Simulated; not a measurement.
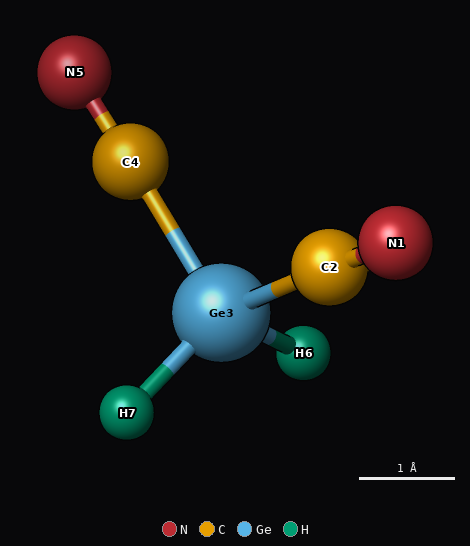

**Figure 1.** The input geometry (ball-and-stick view, seen at a tilt; atoms are numbered from 1 in the order of the input). Sticks mark near contacts. Bond lengths as drawn: C–Ge 1.91 Å, C–N 1.15 Å and Ge–H 1.52 Å.

# Molecular dynamics of C₂H₂GeN₂ (part 1 of 2)

- system: C₂H₂GeN₂, SMILES N#[C][GeH2][C]#N
- method: RKS BLYP/6-31G*

The geometry comes from this level: PBE0-D4/def2-TZVP. Figures and captions count atoms from 1; the log counts them from 0 in places.

### Input
```yaml
crystal:
  periodic: [false, false, false]
  atoms:
    - {symbol: N, position_ang: [0.595612, -2.373777, 1.261022]}
    - {symbol: C, position_ang: [0.474653, -1.307418, 0.846035]}
    - {symbol: Ge, position_ang: [0.312214, 0.484581, 0.193175]}
    - {symbol: C, position_ang: [-0.989112, 0.421527, -1.209125]}
    - {symbol: N, position_ang: [-1.767358, 0.417272, -2.056641]}
    - {symbol: H, position_ang: [-0.213525, 1.371653, 1.313895]}
    - {symbol: H, position_ang: [1.648815, 0.918262, -0.393961]}
basis:
  gaussian: {orbitals: "6-31G*"}
hamiltonian: {xc: {name: BLYP}}
md: {timestep: 0.5 fs, n_steps: 50, ensemble: nvt_langevin, temperature: 500, initial_velocities: maxwell_boltzmann, friction: 0.01, seed: 272}
```

Command:
```bash
dft run in.yaml --threads 4 --pin off --events-out ev --progress --plain --max-ram 10444MiB
```

### Output
```
Functional definition: BLYP
  name "BLYP"
  cite "Becke, Phys. Rev. A 38, 3098 (1988) doi:10.1103/PhysRevA.38.3098"
  cite "Lee, Yang & Parr, Phys. Rev. B 37, 785 (1988) doi:10.1103/PhysRevB.37.785"
  parameter beta = 0.0042
  parameter a = 0.04918
  parameter b = 0.132
  parameter c = 0.2533
  parameter d = 0.349
  exchange = b88_x(beta = beta)
  correlation = lyp_c(a = a, b = b, c = c, d = d)
1121 factors; their error is unknown
mean field evaluation 1: about -61586.8202 eV, gradient 6.6e1 eV
mean field evaluation 2: about -61524.2666 eV, gradient 1.7e2 eV
mean field evaluation 4: about -61595.2505 eV, gradient 2.0e1 eV
mean field evaluation 8: about -61595.9882 eV, gradient 5.3e-2 eV
mean field evaluation 16: about -61595.9476 eV, gradient 2.7e-5 eV
mean field -61595.94764532 eV, -2263.6093247325 hartree, gradient 2.7e-5 eV, S^2 0.000000; 0 other end points of the search recorded, 0 dependent functions left out
the calculation of the forces begins
reference -61595.94796366 eV, -2263.6093364313 hartree; 30, 30 occupied and 69, 69 virtual orbitals, 1121 factors
md step     0: t =     0.00 fs  T =   428.6 K  F+E_penalty+E_count = -61595.94764532 eV  E_kin = 0.387780 eV  (29 SCF iters)
these checks for a lower state are left out or cut short: starts, cluster_reference, orbital_swaps, neighbouring_geometries, increment
1121 factors; their error is unknown
mean field -61595.93002397 eV, -2263.6086771599 hartree, gradient 1.7e-5 eV, S^2 0.000000; 0 other end points of the search recorded, 0 dependent functions left out
the calculation of the forces begins
reference -61595.93034244 eV, -2263.6086888634 hartree; 30, 30 occupied and 69, 69 virtual orbitals, 1121 factors
md step     1: t =     0.50 fs  T =   366.9 K  F+E_penalty+E_count = -61595.93002397 eV  E_kin = 0.332006 eV  (34 SCF iters)
[... from here on the SCF iterations and repeated set-up lines of each step are left out, up to the last step ...]
md step     2: t =     1.00 fs  T =   364.6 K  F+E_penalty+E_count = -61595.91542584 eV  E_kin = 0.329919 eV  (32 SCF iters)
md step     3: t =     1.50 fs  T =   368.0 K  F+E_penalty+E_count = -61595.90515689 eV  E_kin = 0.332950 eV  (33 SCF iters)
md step     4: t =     2.00 fs  T =   387.7 K  F+E_penalty+E_count = -61595.90070849 eV  E_kin = 0.350791 eV  (33 SCF iters)
md step     5: t =     2.50 fs  T =   433.7 K  F+E_penalty+E_count = -61595.90178380 eV  E_kin = 0.392389 eV  (34 SCF iters)
md step     6: t =     3.00 fs  T =   440.7 K  F+E_penalty+E_count = -61595.90634825 eV  E_kin = 0.398731 eV  (33 SCF iters)
md step     7: t =     3.50 fs  T =   410.4 K  F+E_penalty+E_count = -61595.91362049 eV  E_kin = 0.371351 eV  (33 SCF iters)
md step     8: t =     4.00 fs  T =   463.7 K  F+E_penalty+E_count = -61595.92059917 eV  E_kin = 0.419527 eV  (33 SCF iters)
md step     9: t =     4.50 fs  T =   486.0 K  F+E_penalty+E_count = -61595.92399974 eV  E_kin = 0.439754 eV  (34 SCF iters)
md step    10: t =     5.00 fs  T =   473.1 K  F+E_penalty+E_count = -61595.92144645 eV  E_kin = 0.428074 eV  (33 SCF iters)
md step    11: t =     5.50 fs  T =   496.8 K  F+E_penalty+E_count = -61595.90980681 eV  E_kin = 0.449555 eV  (33 SCF iters)
md step    12: t =     6.00 fs  T =   496.0 K  F+E_penalty+E_count = -61595.88872349 eV  E_kin = 0.448815 eV  (33 SCF iters)
md step    13: t =     6.50 fs  T =   462.1 K  F+E_penalty+E_count = -61595.86040346 eV  E_kin = 0.418081 eV  (34 SCF iters)
md step    14: t =     7.00 fs  T =   412.0 K  F+E_penalty+E_count = -61595.82936087 eV  E_kin = 0.372772 eV  (33 SCF iters)
md step    15: t =     7.50 fs  T =   397.5 K  F+E_penalty+E_count = -61595.79826303 eV  E_kin = 0.359647 eV  (32 SCF iters)
md step    16: t =     8.00 fs  T =   364.3 K  F+E_penalty+E_count = -61595.76895642 eV  E_kin = 0.329597 eV  (32 SCF iters)
md step    17: t =     8.50 fs  T =   341.2 K  F+E_penalty+E_count = -61595.74457560 eV  E_kin = 0.308726 eV  (31 SCF iters)
md step    18: t =     9.00 fs  T =   314.4 K  F+E_penalty+E_count = -61595.72534269 eV  E_kin = 0.284477 eV  (34 SCF iters)
md step    19: t =     9.50 fs  T =   272.2 K  F+E_penalty+E_count = -61595.71172645 eV  E_kin = 0.246304 eV  (33 SCF iters)
md step    20: t =    10.00 fs  T =   295.6 K  F+E_penalty+E_count = -61595.70663140 eV  E_kin = 0.267506 eV  (34 SCF iters)
md step    21: t =    10.50 fs  T =   291.2 K  F+E_penalty+E_count = -61595.71127708 eV  E_kin = 0.263518 eV  (34 SCF iters)
md step    22: t =    11.00 fs  T =   327.3 K  F+E_penalty+E_count = -61595.72313733 eV  E_kin = 0.296129 eV  (33 SCF iters)
md step    23: t =    11.50 fs  T =   341.5 K  F+E_penalty+E_count = -61595.73722908 eV  E_kin = 0.308998 eV  (34 SCF iters)
md step    24: t =    12.00 fs  T =   345.1 K  F+E_penalty+E_count = -61595.75314734 eV  E_kin = 0.312208 eV  (34 SCF iters)
md step    25: t =    12.50 fs  T =   363.9 K  F+E_penalty+E_count = -61595.77263520 eV  E_kin = 0.329309 eV  (34 SCF iters)
md step    26: t =    13.00 fs  T =   361.4 K  F+E_penalty+E_count = -61595.79263020 eV  E_kin = 0.326971 eV  (33 SCF iters)
md step    27: t =    13.50 fs  T =   385.3 K  F+E_penalty+E_count = -61595.81061421 eV  E_kin = 0.348609 eV  (34 SCF iters)
md step    28: t =    14.00 fs  T =   414.7 K  F+E_penalty+E_count = -61595.82434290 eV  E_kin = 0.375206 eV  (34 SCF iters)
md step    29: t =    14.50 fs  T =   418.2 K  F+E_penalty+E_count = -61595.83020311 eV  E_kin = 0.378377 eV  (33 SCF iters)
md step    30: t =    15.00 fs  T =   441.8 K  F+E_penalty+E_count = -61595.82750507 eV  E_kin = 0.399755 eV  (34 SCF iters)
md step    31: t =    15.50 fs  T =   460.2 K  F+E_penalty+E_count = -61595.81784475 eV  E_kin = 0.416430 eV  (33 SCF iters)
md step    32: t =    16.00 fs  T =   477.2 K  F+E_penalty+E_count = -61595.80407341 eV  E_kin = 0.431782 eV  (34 SCF iters)
md step    33: t =    16.50 fs  T =   435.7 K  F+E_penalty+E_count = -61595.79348157 eV  E_kin = 0.394270 eV  (33 SCF iters)
md step    34: t =    17.00 fs  T =   441.9 K  F+E_penalty+E_count = -61595.79150931 eV  E_kin = 0.399854 eV  (34 SCF iters)
md step    35: t =    17.50 fs  T =   492.3 K  F+E_penalty+E_count = -61595.79913132 eV  E_kin = 0.445477 eV  (34 SCF iters)
md step    36: t =    18.00 fs  T =   529.4 K  F+E_penalty+E_count = -61595.81593994 eV  E_kin = 0.479003 eV  (30 SCF iters)
md step    37: t =    18.50 fs  T =   541.1 K  F+E_penalty+E_count = -61595.83858069 eV  E_kin = 0.489617 eV  (34 SCF iters)
md step    38: t =    19.00 fs  T =   535.5 K  F+E_penalty+E_count = -61595.86143698 eV  E_kin = 0.484574 eV  (34 SCF iters)
md step    39: t =    19.50 fs  T =   547.8 K  F+E_penalty+E_count = -61595.88245819 eV  E_kin = 0.495664 eV  (34 SCF iters)
md step    40: t =    20.00 fs  T =   560.9 K  F+E_penalty+E_count = -61595.89768453 eV  E_kin = 0.507530 eV  (34 SCF iters)
md step    41: t =    20.50 fs  T =   545.7 K  F+E_penalty+E_count = -61595.90363735 eV  E_kin = 0.493740 eV  (34 SCF iters)
md step    42: t =    21.00 fs  T =   541.0 K  F+E_penalty+E_count = -61595.90071320 eV  E_kin = 0.489507 eV  (33 SCF iters)
md step    43: t =    21.50 fs  T =   526.1 K  F+E_penalty+E_count = -61595.88951317 eV  E_kin = 0.476040 eV  (34 SCF iters)
md step    44: t =    22.00 fs  T =   481.3 K  F+E_penalty+E_count = -61595.87039112 eV  E_kin = 0.435501 eV  (34 SCF iters)
md step    45: t =    22.50 fs  T =   464.2 K  F+E_penalty+E_count = -61595.84520542 eV  E_kin = 0.419973 eV  (34 SCF iters)
md step    46: t =    23.00 fs  T =   487.9 K  F+E_penalty+E_count = -61595.81672240 eV  E_kin = 0.441467 eV  (34 SCF iters)
md step    47: t =    23.50 fs  T =   466.3 K  F+E_penalty+E_count = -61595.78914602 eV  E_kin = 0.421926 eV  (33 SCF iters)
md step    48: t =    24.00 fs  T =   482.9 K  F+E_penalty+E_count = -61595.76561712 eV  E_kin = 0.436971 eV  (33 SCF iters)
md step    49: t =    24.50 fs  T =   443.7 K  F+E_penalty+E_count = -61595.74765583 eV  E_kin = 0.401513 eV  (34 SCF iters)
these checks for a lower state are left out or cut short: starts, cluster_reference, orbital_swaps, neighbouring_geometries, increment
1121 factors; their error is unknown
mean field -61595.73837987 eV, -2263.6016343693 hartree, gradient 2.2e-5 eV, S^2 0.000000; 0 other end points of the search recorded, 0 dependent functions left out
the calculation of the forces begins
reference -61595.73870170 eV, -2263.6016461961 hartree; 30, 30 occupied and 69, 69 virtual orbitals, 1121 factors
1121 factors; their error is unknown
mean field evaluation 416: about -61595.5881 eV, gradient 9.3e0 eV
mean field -61595.73837987 eV, -2263.6016343693 hartree, gradient 2.3e-5 eV, S^2 0.000000; 1 other end points of the search recorded, 0 dependent functions left out
the calculation of the forces begins
reference -61595.73870170 eV, -2263.6016461961 hartree; 30, 30 occupied and 69, 69 virtual orbitals, 1121 factors
md step    50: t =    25.00 fs  T =   418.9 K  F+E_penalty+E_count = -61595.73837987 eV  E_kin = 0.379062 eV  (30 SCF iters)
```

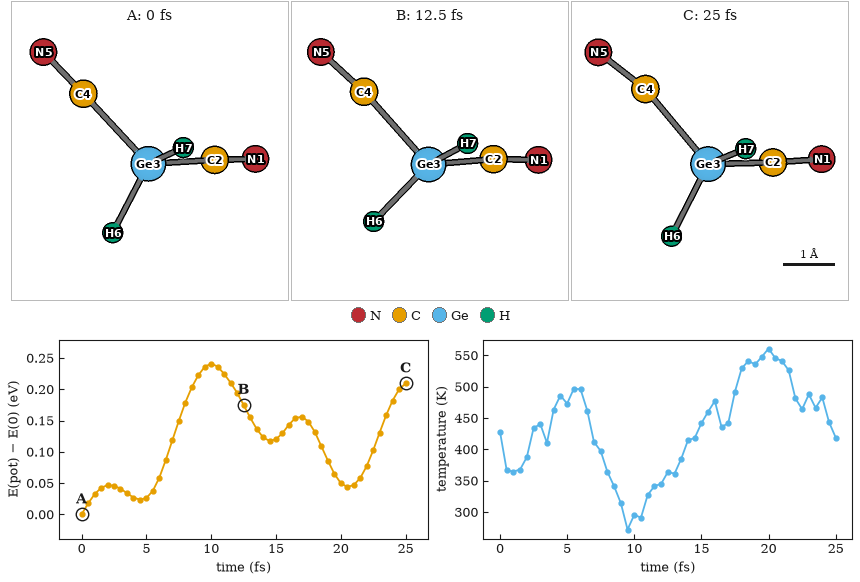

**Figure 2.** Frames of the molecular dynamics (ball-and-stick, seen at a tilt) above the curves, on which the letters mark them. The trajectory kept here has 51 frames over 25 fs. The temperature starts at 429 K, ranges from 272 to 561 K and averages 472 K over the second half. The potential energy ends 0.209 eV above its first value. After an unweighted best fit of the last frame on the first, the root-mean-square displacement is 0.13 Å.

```
Total energy: -61595.73870170 eV, -2263.6016461961 hartree
Atom 0 at     0.661463    -2.528078     1.120730 Å, force    -1.154912     4.119230    -1.049072 eV/Å
Atom 1 at     0.390382    -1.376141     0.817905 Å, force     1.354578    -3.702939     1.091784 eV/Å
Atom 2 at     0.330264     0.492822     0.240959 Å, force     0.422673     0.381756    -0.043820 eV/Å
Atom 3 at    -0.921667     0.454997    -1.273367 Å, force     0.112862     0.615318     0.541700 eV/Å
Atom 4 at    -1.730002     0.694511    -2.093906 Å, force     0.084273    -0.245321    -0.066594 eV/Å
Atom 5 at    -0.066489     1.524882     1.399731 Å, force    -0.165509    -0.698873    -0.566771 eV/Å
Atom 6 at     1.767953     0.981543    -0.262834 Å, force    -0.653964    -0.469171     0.092774 eV/Å
Dipole moment:     0.353593     0.586481     0.327972 e Å
```

### Trajectory as extended XYZ (Å, eV, eV/Å), 51 frames, from step=0 to step=50
```
7
Properties=species:S:1:pos:R:3:forces:R:3 step=0 time_fs=0.0 energy=-61595.94765 temperature=428.6
N     0.5956   -2.3738    1.2610    0.3017  -2.7257   1.0526
C     0.4747   -1.3074    0.8460   -0.2381   2.3910  -0.8944
Ge    0.3122    0.4846    0.1932   -0.0056  -0.0091  -0.0037
C    -0.9891    0.4215   -1.2091    1.7397   0.0548   1.8826
N    -1.7674    0.4173   -2.0566   -1.9881  -0.0210  -2.1623
H    -0.2135    1.3717    1.3139   -0.0917   0.2005   0.2340
H     1.6488    0.9183   -0.3940    0.2820   0.1095  -0.1087
7
Properties=species:S:1:pos:R:3:forces:R:3 step=1 time_fs=0.5 energy=-61595.93002 temperature=366.9
N     0.5962   -2.3743    1.2591    0.3789  -3.3577   1.2968
C     0.4732   -1.3140    0.8433   -0.3273   3.1228  -1.1437
Ge    0.3121    0.4850    0.1944   -0.0804  -0.1976  -0.0488
C    -0.9879    0.4214   -1.2090    1.6284   0.0419   1.7390
N    -1.7664    0.4217   -2.0580   -1.8771  -0.0131  -2.0410
H    -0.2275    1.3746    1.2978   -0.1033   0.2510   0.3380
H     1.6450    0.9087   -0.3922    0.3808   0.1528  -0.1402
7
Properties=species:S:1:pos:R:3:forces:R:3 step=2 time_fs=1.0 energy=-61595.91543 temperature=364.6
N     0.5974   -2.3752    1.2573    0.4414  -3.8279   1.4803
C     0.4717   -1.3196    0.8405   -0.3983   3.6733  -1.3258
Ge    0.3120    0.4854    0.1956   -0.1420  -0.3443  -0.0757
C    -0.9865    0.4211   -1.2083    1.4179   0.0305   1.4830
N    -1.7659    0.4262   -2.0597   -1.6738  -0.0068  -1.8180
H    -0.2430    1.3781    1.2826   -0.1052   0.2862   0.4198
H     1.6423    0.9005   -0.3902    0.4599   0.1890  -0.1635
7
Properties=species:S:1:pos:R:3:forces:R:3 step=3 time_fs=1.5 energy=-61595.90516 temperature=368.0
N     0.5993   -2.3764    1.2557    0.4853  -4.1118   1.5928
C     0.4702   -1.3242    0.8373   -0.4473   4.0199  -1.4299
Ge    0.3120    0.4858    0.1966   -0.2006  -0.4593  -0.0933
C    -0.9851    0.4206   -1.2073    1.1334   0.0223   1.1439
N    -1.7656    0.4308   -2.0620   -1.4012  -0.0037  -1.5186
H    -0.2591    1.3820    1.2677   -0.0996   0.3109   0.4867
H     1.6398    0.8930   -0.3893    0.5300   0.2217  -0.1815
7
Properties=species:S:1:pos:R:3:forces:R:3 step=4 time_fs=2.0 energy=-61595.90071 temperature=387.7
N     0.6015   -2.3783    1.2542    0.5044  -4.1771   1.6194
C     0.4686   -1.3280    0.8335   -0.4688   4.1309  -1.4428
Ge    0.3120    0.4861    0.1975   -0.2540  -0.5444  -0.1022
C    -0.9832    0.4203   -1.2063    0.7833   0.0176   0.7343
N    -1.7653    0.4357   -2.0647   -1.0705  -0.0049  -1.1545
H    -0.2755    1.3860    1.2535   -0.0869   0.3262   0.5393
H     1.6372    0.8860   -0.3901    0.5926   0.2516  -0.1934
7
Properties=species:S:1:pos:R:3:forces:R:3 step=5 time_fs=2.5 energy=-61595.90178 temperature=433.7
N     0.6037   -2.3809    1.2528    0.4979  -4.0430   1.5659
C     0.4668   -1.3311    0.8295   -0.4631   4.0281  -1.3702
Ge    0.3121    0.4864    0.1984   -0.2983  -0.5885  -0.0968
C    -0.9810    0.4202   -1.2051    0.3717   0.0172   0.2535
N    -1.7652    0.4409   -2.0680   -0.6829  -0.0116  -0.7261
H    -0.2935    1.3910    1.2397   -0.0597   0.3223   0.5688
H     1.6356    0.8794   -0.3914    0.6344   0.2756  -0.1951
7
Properties=species:S:1:pos:R:3:forces:R:3 step=6 time_fs=3.0 energy=-61595.90635 temperature=440.7
N     0.6055   -2.3839    1.2512    0.4702  -3.7669   1.4531
C     0.4650   -1.3333    0.8253   -0.4349   3.7678  -1.2328
Ge    0.3122    0.4866    0.1993   -0.3110  -0.5764  -0.0868
C    -0.9787    0.4199   -1.2038   -0.0572   0.0223  -0.2542
N    -1.7652    0.4462   -2.0716   -0.2769  -0.0241  -0.2745
H    -0.3134    1.3977    1.2261   -0.0134   0.2928   0.5697
H     1.6371    0.8741   -0.3930    0.6233   0.2845  -0.1745
7
Properties=species:S:1:pos:R:3:forces:R:3 step=7 time_fs=3.5 energy=-61595.91362 temperature=410.4
N     0.6072   -2.3873    1.2497    0.4195  -3.3409   1.2779
C     0.4633   -1.3345    0.8211   -0.3825   3.3399  -1.0290
Ge    0.3123    0.4867    0.2001   -0.3064  -0.5039  -0.0662
C    -0.9765    0.4196   -1.2028   -0.4264   0.0312  -0.6971
N    -1.7648    0.4516   -2.0750    0.0713  -0.0401   0.1154
H    -0.3340    1.4057    1.2146    0.0557   0.2322   0.5337
H     1.6407    0.8697   -0.3958    0.5689   0.2816  -0.1348
7
Properties=species:S:1:pos:R:3:forces:R:3 step=8 time_fs=4.0 energy=-61595.92060 temperature=463.7
N     0.6089   -2.3910    1.2485    0.3486  -2.7889   1.0506
C     0.4616   -1.3350    0.8168   -0.3088   2.7732  -0.7704
Ge    0.3126    0.4867    0.2011   -0.2972  -0.3944  -0.0424
C    -0.9743    0.4192   -1.2020   -0.7593   0.0456  -1.0989
N    -1.7641    0.4571   -2.0785    0.3874  -0.0598   0.4713
H    -0.3550    1.4137    1.2055    0.1420   0.1514   0.4721
H     1.6458    0.8652   -0.3997    0.4873   0.2729  -0.0823
7
Properties=species:S:1:pos:R:3:forces:R:3 step=9 time_fs=4.5 energy=-61595.92400 temperature=486.0
N     0.6107   -2.3953    1.2474    0.2599  -2.1339   0.7794
C     0.4598   -1.3351    0.8125   -0.2157   2.0951  -0.4675
Ge    0.3131    0.4869    0.2022   -0.2613  -0.2680  -0.0383
C    -0.9720    0.4189   -1.2015   -1.0798   0.0661  -1.4882
N    -1.7635    0.4628   -2.0821    0.6963  -0.0841   0.8203
H    -0.3761    1.4209    1.1977    0.2330   0.0699   0.4074
H     1.6533    0.8611   -0.4043    0.3677   0.2550  -0.0130
7
Properties=species:S:1:pos:R:3:forces:R:3 step=10 time_fs=5.0 energy=-61595.92145 temperature=473.1
N     0.6127   -2.4001    1.2464    0.1525  -1.3748   0.4643
C     0.4579   -1.3344    0.8083   -0.1023   1.3005  -0.1188
Ge    0.3136    0.4871    0.2033   -0.2136  -0.1223  -0.0504
C    -0.9700    0.4188   -1.2011   -1.3659   0.0897  -1.8409
N    -1.7631    0.4685   -2.0856    0.9774  -0.1108   1.1398
H    -0.3967    1.4283    1.1903    0.3258  -0.0131   0.3419
H     1.6624    0.8580   -0.4091    0.2262   0.2308   0.0641
7
Properties=species:S:1:pos:R:3:forces:R:3 step=11 time_fs=5.5 energy=-61595.90981 temperature=496.8
N     0.6146   -2.4051    1.2454    0.0326  -0.5586   0.1247
C     0.4561   -1.3332    0.8036    0.0244   0.4376   0.2572
Ge    0.3143    0.4871    0.2044   -0.1749   0.0253  -0.0814
C    -0.9686    0.4187   -1.2010   -1.5939   0.1137  -2.1324
N    -1.7627    0.4742   -2.0890    1.2079  -0.1377   1.4056
H    -0.4169    1.4353    1.1823    0.4144  -0.0879   0.2876
H     1.6715    0.8554   -0.4144    0.0895   0.2077   0.1386
7
Properties=species:S:1:pos:R:3:forces:R:3 step=12 time_fs=6.0 energy=-61595.88872 temperature=496.0
N     0.6165   -2.4103    1.2443   -0.0931   0.2693  -0.2202
C     0.4543   -1.3316    0.7991    0.1570  -0.4422   0.6394
Ge    0.3151    0.4873    0.2054   -0.1676   0.1771  -0.1114
C    -0.9675    0.4185   -1.2015   -1.7487   0.1374  -2.3425
N    -1.7621    0.4799   -2.0922    1.3738  -0.1639   1.5993
H    -0.4375    1.4430    1.1739    0.5071  -0.1673   0.2314
H     1.6797    0.8531   -0.4192   -0.0285   0.1896   0.2039
7
Properties=species:S:1:pos:R:3:forces:R:3 step=13 time_fs=6.5 energy=-61595.86040 temperature=462.1
N     0.6183   -2.4153    1.2429   -0.2143   1.0454  -0.5430
C     0.4526   -1.3295    0.7947    0.2846  -1.2743   0.9986
Ge    0.3159    0.4876    0.2063   -0.1751   0.3380  -0.1471
C    -0.9668    0.4180   -1.2029   -1.8098   0.1596  -2.4463
N    -1.7614    0.4854   -2.0951    1.4598  -0.1866   1.7021
H    -0.4582    1.4513    1.1661    0.6036  -0.2529   0.1693
H     1.6890    0.8515   -0.4226   -0.1488   0.1709   0.2663
7
Properties=species:S:1:pos:R:3:forces:R:3 step=14 time_fs=7.0 energy=-61595.82936 temperature=412.0
N     0.6199   -2.4198    1.2410   -0.3213   1.7132  -0.8196
C     0.4511   -1.3276    0.7905    0.3973  -1.9963   1.3076
Ge    0.3169    0.4879    0.2071   -0.1713   0.4790  -0.2116
C    -0.9668    0.4175   -1.2049   -1.7627   0.1761  -2.4305
N    -1.7603    0.4909   -2.0976    1.4513  -0.2021   1.7002
H    -0.4765    1.4577    1.1584    0.6839  -0.3189   0.1255
H     1.6993    0.8506   -0.4254   -0.2772   0.1490   0.3283
7
Properties=species:S:1:pos:R:3:forces:R:3 step=15 time_fs=7.5 energy=-61595.79826 temperature=397.5
N     0.6218   -2.4242    1.2386   -0.4149   2.2729  -1.0484
C     0.4496   -1.3261    0.7869    0.4953  -2.6002   1.5627
Ge    0.3178    0.4882    0.2078   -0.1561   0.5866  -0.2973
C    -0.9673    0.4174   -1.2074   -1.6318   0.1845  -2.3184
N    -1.7590    0.4964   -2.0996    1.3658  -0.2092   1.6111
H    -0.4919    1.4629    1.1501    0.7441  -0.3621   0.1042
H     1.7101    0.8493   -0.4280   -0.4023   0.1275   0.3862
```

Timing: the run behind this (7 atoms in its input) took 29 s (wall time) on 4 threads of Intel Xeon Platinum 8488C. The host was shared, and the program was a development build.
